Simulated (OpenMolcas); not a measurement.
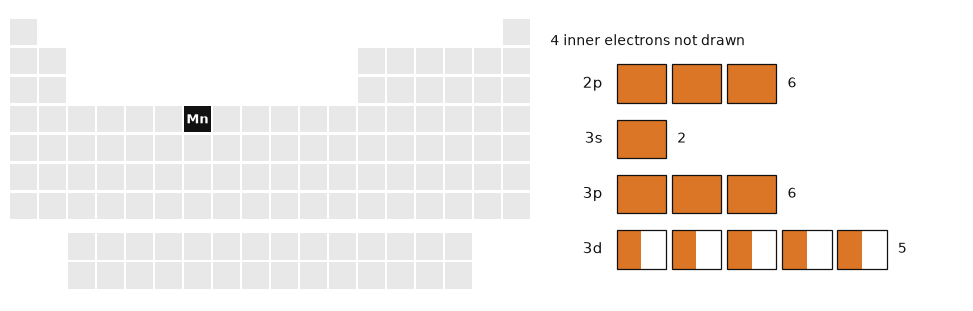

**Figure 1.** Left, the place of manganese in the periodic table; right, the outer shells of the leading configuration of the lowest level: a box for each of the 2l + 1 orbitals, shaded by the share of the shell that is filled, with the electron count at the right.

**Multiconfigurational calculation: Mn²⁺ (part 1 of 2)**

Mn²⁺, among 6 point charges of −1 e at 2.01 Å, octahedron (Oh), whose field is part of the energies. Computed at this level: state-averaged CASSCF, active space 5 electrons in the shell 3d, basis ANO-RCC-VDZP, DKH2 scalar Hamiltonian, spin-orbit coupling by RASSI with atomic mean-field integrals (OpenMolcas).

**The input**
```
&GATEWAY
Coord
1

Mn 0.0 0.0 0.0
Basis=ANO-RCC-VDZP
Group=XYZ
NoMove
AngMom=0.0 0.0 0.0
AMFI
XField
3 Angstrom 0
2.010000 0.000000 0.000000 -1.000000
0.000000 2.010000 0.000000 -1.000000
0.000000 0.000000 2.010000 -1.000000
&SEWARD
&RASSCF
FileOrb=start.orb
Symmetry=1
Spin=6
nActEl=5 0 0
Inactive=3 6
Ras2=5 0
CIRoot=1 1 1
SDav=1
CIMx=300
Iter=120 100
PrWF=0.3
OrbListing=Nothing
MaxOrb=0
>>> COPY $Project.JobIph JOB001
&RASSCF
FileOrb=start.orb
Symmetry=1
Spin=4
nActEl=5 0 0
Inactive=3 6
Ras2=5 0
CIRoot=24 24 1
SDav=24
CIMx=300
Iter=120 100
PrWF=0.3
OrbListing=Nothing
MaxOrb=0
>>> COPY $Project.JobIph JOB002
&RASSCF
FileOrb=start.orb
Symmetry=1
Spin=2
nActEl=5 0 0
Inactive=3 6
Ras2=5 0
CIRoot=75 75 1
SDav=75
CIMx=300
Iter=120 100
PrWF=0.3
OrbListing=Nothing
MaxOrb=0
>>> COPY $Project.JobIph JOB003
&RASSI
NrOfJobIphs=3 1 24 75
1
1 2 3 4 5 6 7 8 9 10 11 12 13 14 15 16 17 18 19 20 21 22 23 24
1 2 3 4 5 6 7 8 9 10 11 12 13 14 15 16 17 18 19 20 21 22 23 24 25 26 27
28 29 30 31 32 33 34 35 36 37 38 39 40 41 42 43 44 45 46 47 48 49 50 51
52 53 54 55 56 57 58 59 60 61 62 63 64 65 66 67 68 69 70 71 72 73 74 75
IphNames
JOB001
JOB002
JOB003
EJob
SpinOrbit
DIPRint=1.0
SOCoupling=1000.0
Subsets=2
Property=9
'ANGMOM' 1 'ANGMOM' 2 'ANGMOM' 3 'MLTPL  1' 1 'MLTPL  1' 2 'MLTPL  1' 3
'AMFI' 1 'AMFI' 2 'AMFI' 3
SOProperty=3
'ANGMOM' 1 'ANGMOM' 2 'ANGMOM' 3
```

The file start.orb holds starting orbitals from an earlier step. A driver script formed the levels outside the program, from RASSI's spin-orbit matrix and the active-space energies, averaged over the components of each term or state.

**The program's output (extracts)**
```
--- SEWARD ---
Basis set label: MN.ANO-RCC...5S4P2D1F.

      Electronic valence basis set:
      ------------------
      Associated Effective Charge  25.000000 au
      Associated Actual Charge     25.000000 au
      Nuclear Model: Point charge

      Shell  nPrim  nBasis  Cartesian Spherical Contaminant
         s      21       5        X
         p      15       4        X
         d      10       2                 X
         f       6       1                 X
                  Relativistic Douglas-Kroll-Hess integrals:
                    - DKH order of Hamiltonian: 2
                    - DKH order of Properties : 0
                  Atomic mean-field integrals
--- RASSCF ---
Wave function specifications:
      -----------------------------

      Number of closed shell electrons          18
      Number of electrons in active shells       5
      Max number of holes in RAS1 space          0
      Max nr of electrons in RAS3 space          0
      Number of inactive orbitals                9
      Number of active orbitals                  5
      Number of secondary orbitals              20
      Spin quantum number                      2.5
      State symmetry                             1
Orbital specifications:
      -----------------------

      Symmetry species                           1   2
                                                ag  au
      Frozen orbitals                            0   0
      Inactive orbitals                          3   6
      Active orbitals                            5   0
      RAS1 orbitals                              0   0
      RAS2 orbitals                              5   0
      RAS3 orbitals                              0   0
      Secondary orbitals                         7  13
      Deleted orbitals                           0   0
      Number of basis functions                 15  19
      Number of CSFs                             1
      Number of root(s) required                 1
      Iter CI   SX   CI       RASSCF       Energy    max ROT     max BLB   max BLB  Level Ln srch  Step   QN
          iter iter root      energy       change     param      element    value   shift minimum  type update
 Nr of preliminary CI iterations:   1
      Total energies have been shifted. Add                -1000.00 au
        1   1    5    1  -159.74020744    0.00E+00  -7.24E-02    8  15 1  1.12E-01*  0.25   0.00    SX    NO
        2   1    5    1  -159.75781922   -1.76E-02*  2.67E-02    6  12 2  1.05E-01*  0.38   0.00    SX    NO
        3   1    5    1  -159.76220521   -4.39E-03*  1.53E-02    6  12 2 -4.01E-02*  0.31   0.00    SX    NO
        4   1    5    1  -159.76319241   -9.87E-04* -7.44E-03    6  12 2  2.42E-02*  0.35   0.00    SX    NO
        5   1    5    1  -159.76347779   -2.85E-04*  2.50E-03    6  12 2 -1.20E-02*  0.33   0.66    QN   YES
        6   1    4    1  -159.76358212   -1.04E-04* -1.54E-04    8  15 1  2.47E-04*  0.34   1.01    QN   YES
        7   1    3    1  -159.76358224   -1.14E-07* -7.39E-05    8  15 1  7.01E-05   0.34   1.48    LS   YES
        8   1    4    1  -159.76358225   -1.35E-08*  1.60E-05    6  12 2  3.52E-05   0.34   1.00    QN   YES
        9   1    3    1  -159.76358225   -1.86E-09  -2.03E-06    4  11 1 -2.79E-06   0.34   1.08    QN   YES
      Convergence after  9 iterations
       10   1    3    1  -159.76358225   -2.86E-11  -2.03E-06    4  10 2 -1.21E-06   0.34   1.08    QN   YES
      Natural orbitals and occupation numbers for root  1
      sym 1:   1.000000   1.000000   1.000000   1.000000   1.000000
::    RASSCF root number  1 Total energy:  -1159.76358225
--- RASSCF ---
Wave function specifications:
      -----------------------------

      Number of closed shell electrons          18
      Number of electrons in active shells       5
      Max number of holes in RAS1 space          0
      Max nr of electrons in RAS3 space          0
      Number of inactive orbitals                9
      Number of active orbitals                  5
      Number of secondary orbitals              20
      Spin quantum number                      1.5
      State symmetry                             1
Orbital specifications:
      -----------------------

      Symmetry species                           1   2
                                                ag  au
      Frozen orbitals                            0   0
      Inactive orbitals                          3   6
      Active orbitals                            5   0
      RAS1 orbitals                              0   0
      RAS2 orbitals                              5   0
      RAS3 orbitals                              0   0
      Secondary orbitals                         7  13
      Deleted orbitals                           0   0
      Number of basis functions                 15  19
      Number of CSFs                            24
      Number of root(s) required                24
      Iter CI   SX   CI       RASSCF       Energy    max ROT     max BLB   max BLB  Level Ln srch  Step   QN
          iter iter root      energy       change     param      element    value   shift minimum  type update
 Nr of preliminary CI iterations:   1
      Total energies have been shifted. Add                -1000.00 au
        1   1    3    0  -159.57868564    0.00E+00   1.54E-02    8  15 1 -2.38E-02*  0.33   0.00    SX    NO
        2   1    5    0  -159.57999988   -1.31E-03* -4.21E-03    6  10 2 -2.51E-02*  0.30   0.00    SX    NO
        3   1    5    0  -159.58020157   -2.02E-04*  3.43E-03    6  10 2  7.72E-03*  0.32   0.00    SX    NO
        4   1    5    0  -159.58025158   -5.00E-05*  1.60E-03    6  10 2 -5.75E-03*  0.31   0.00    SX    NO
        5   1    4    0  -159.58026572   -1.41E-05*  6.17E-04    6  10 2  2.80E-03*  0.31   0.65    QN   YES
        6   1    3    0  -159.58027186   -6.14E-06*  1.80E-05    6  10 2 -4.65E-05   0.31   1.01    QN   YES
        7   1    3    0  -159.58027186   -5.28E-09  -5.20E-06    6  10 2 -1.65E-05   0.31   1.33    QN   YES
      Convergence after  7 iterations
        8   1    3    0  -159.58027186   -3.72E-10  -5.20E-06    8  15 1  2.97E-07   0.31   1.33    QN   YES
      Natural orbitals and occupation numbers for root  1
      sym 1:   1.254003   1.005840   0.750754   1.477912   0.511491
      Natural orbitals and occupation numbers for root  2
      sym 1:   1.019467   1.571956   0.412961   1.145552   0.850064
      Natural orbitals and occupation numbers for root  3
      sym 1:   0.523147   1.003352   0.739035   1.264188   1.470277
::    RASSCF root number  1 Total energy:  -1159.62460726
::    RASSCF root number  2 Total energy:  -1159.62460726
::    RASSCF root number  3 Total energy:  -1159.62460726
::    RASSCF root number  4 Total energy:  -1159.62020043
::    RASSCF root number  5 Total energy:  -1159.62020043
::    RASSCF root number  6 Total energy:  -1159.62020043
::    RASSCF root number  7 Total energy:  -1159.61889732
::    RASSCF root number  8 Total energy:  -1159.61889732
::    RASSCF root number  9 Total energy:  -1159.61840636
::    RASSCF root number 10 Total energy:  -1159.59099794
::    RASSCF root number 11 Total energy:  -1159.59099794
::    RASSCF root number 12 Total energy:  -1159.59099794
::    RASSCF root number 13 Total energy:  -1159.58580031
::    RASSCF root number 14 Total energy:  -1159.58580031
::    RASSCF root number 15 Total energy:  -1159.58580031
::    RASSCF root number 16 Total energy:  -1159.58290995
::    RASSCF root number 17 Total energy:  -1159.58290995
::    RASSCF root number 18 Total energy:  -1159.52281690
::    RASSCF root number 19 Total energy:  -1159.52281690
::    RASSCF root number 20 Total energy:  -1159.52281690
::    RASSCF root number 21 Total energy:  -1159.51791482
::    RASSCF root number 22 Total energy:  -1159.51791482
::    RASSCF root number 23 Total energy:  -1159.51791482
::    RASSCF root number 24 Total energy:  -1159.51749080
--- RASSCF ---
Wave function specifications:
      -----------------------------

      Number of closed shell electrons          18
      Number of electrons in active shells       5
      Max number of holes in RAS1 space          0
      Max nr of electrons in RAS3 space          0
      Number of inactive orbitals                9
      Number of active orbitals                  5
      Number of secondary orbitals              20
      Spin quantum number                      0.5
      State symmetry                             1
Orbital specifications:
      -----------------------

      Symmetry species                           1   2
                                                ag  au
      Frozen orbitals                            0   0
      Inactive orbitals                          3   6
      Active orbitals                            5   0
      RAS1 orbitals                              0   0
      RAS2 orbitals                              5   0
      RAS3 orbitals                              0   0
      Secondary orbitals                         7  13
      Deleted orbitals                           0   0
      Number of basis functions                 15  19
      Number of CSFs                            75
      Number of root(s) required                75
      Iter CI   SX   CI       RASSCF       Energy    max ROT     max BLB   max BLB  Level Ln srch  Step   QN
          iter iter root      energy       change     param      element    value   shift minimum  type update
 Nr of preliminary CI iterations:   1
      Total energies have been shifted. Add                -1000.00 au
        1   1    3    0  -159.47122904    0.00E+00   9.25E-03    6  13 1 -1.42E-02*  0.31   0.00    SX    NO
        2   1    5    0  -159.47168415   -4.55E-04*  2.47E-03    6  10 2 -1.52E-02*  0.29   0.00    SX    NO
        3   1    5    0  -159.47175805   -7.39E-05*  2.08E-03    6  10 2  5.06E-03*  0.30   0.00    SX    NO
        4   1    5    0  -159.47177778   -1.97E-05*  1.02E-03    6  10 2 -3.73E-03*  0.30   0.00    SX    NO
        5   1    4    0  -159.47178380   -6.02E-06*  3.93E-04    6  10 2  1.91E-03*  0.30   0.64    QN   YES
        6   1    3    0  -159.47178666   -2.86E-06*  8.09E-06    6  10 2 -2.66E-05   0.30   1.00    QN   YES
        7   1    3    0  -159.47178666   -1.51E-09  -2.08E-06    6  10 2 -8.73E-06   0.30   1.33    QN   YES
      Convergence after  7 iterations
        8   1    3    0  -159.47178666   -1.05E-10  -2.08E-06    6   7 2  8.72E-08   0.30   1.33    QN   YES
      Natural orbitals and occupation numbers for root  1
      sym 1:   1.544390   1.560870   0.453405   0.420031   1.021304
      Natural orbitals and occupation numbers for root  2
      sym 1:   0.458794   1.028047   0.418292   1.537541   1.557327
      Natural orbitals and occupation numbers for root  3
      sym 1:   0.399261   1.510367   0.504520   1.516297   1.069556
::    RASSCF root number  1 Total energy:  -1159.56491133
::    RASSCF root number  2 Total energy:  -1159.56491133
::    RASSCF root number  3 Total energy:  -1159.56491133
::    RASSCF root number  4 Total energy:  -1159.56246347
::    RASSCF root number  5 Total energy:  -1159.56104202
::    RASSCF root number  6 Total energy:  -1159.56104202
::    RASSCF root number  7 Total energy:  -1159.56104202
::    RASSCF root number  8 Total energy:  -1159.56046565
::    RASSCF root number  9 Total energy:  -1159.56046565
::    RASSCF root number 10 Total energy:  -1159.56046565
::    RASSCF root number 11 Total energy:  -1159.55932893
::    RASSCF root number 12 Total energy:  -1159.55932893
::    RASSCF root number 13 Total energy:  -1159.55735447
::    RASSCF root number 14 Total energy:  -1159.53977487
::    RASSCF root number 15 Total energy:  -1159.53977487
::    RASSCF root number 16 Total energy:  -1159.53977487
::    RASSCF root number 17 Total energy:  -1159.53401807
::    RASSCF root number 18 Total energy:  -1159.53401807
::    RASSCF root number 19 Total energy:  -1159.52704547
::    RASSCF root number 20 Total energy:  -1159.52704547
::    RASSCF root number 21 Total energy:  -1159.52704547
::    RASSCF root number 22 Total energy:  -1159.52304774
::    RASSCF root number 23 Total energy:  -1159.52120368
::    RASSCF root number 24 Total energy:  -1159.52120368
::    RASSCF root number 25 Total energy:  -1159.52120368
::    RASSCF root number 26 Total energy:  -1159.51302669
::    RASSCF root number 27 Total energy:  -1159.51302669
::    RASSCF root number 28 Total energy:  -1159.51302669
::    RASSCF root number 29 Total energy:  -1159.51067550
::    RASSCF root number 30 Total energy:  -1159.51067550
```

(Continued in part 2.) Outcome of the run: converged.

The OpenMolcas run behind this needed 26 s (wall time) on one thread (processor not recorded).
